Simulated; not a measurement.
# Band structure of HgSe

HgSe, cubic, space group F4̄3m (No. 216), a = 6.078 Å. The plot shows bands taken from an LDA calculation with spin–orbit coupling by the program (a plane-wave cutoff of 420 eV and 12 × 12 × 12 k-points). Zero is the Fermi level.

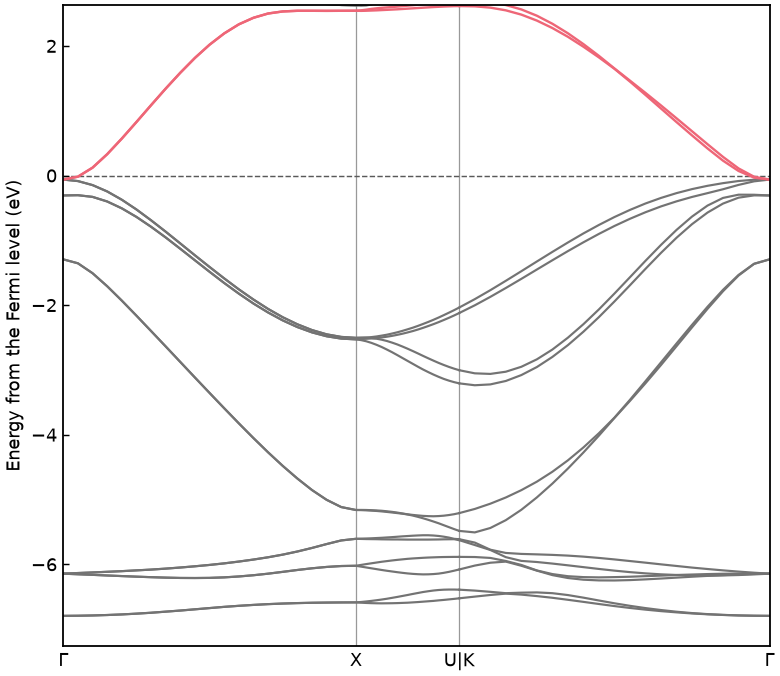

Two bands cross the Fermi level on these lines, so there is no gap. The lowest of them runs from −0.06 eV at Γ to 2.62 eV at U. Another, higher up, runs from −0.06 eV at Γ to 2.69 eV between K and Γ (about 5 % of the way from K).

Cost of the run (SCF and bands, LDA, spin-orbit, HgSe, 2 atoms, k-mesh 12×12×12, cutoff 420 eV): 21 s of wall time on 4 threads of AMD EPYC 7R43 (Zen 3), shared host.
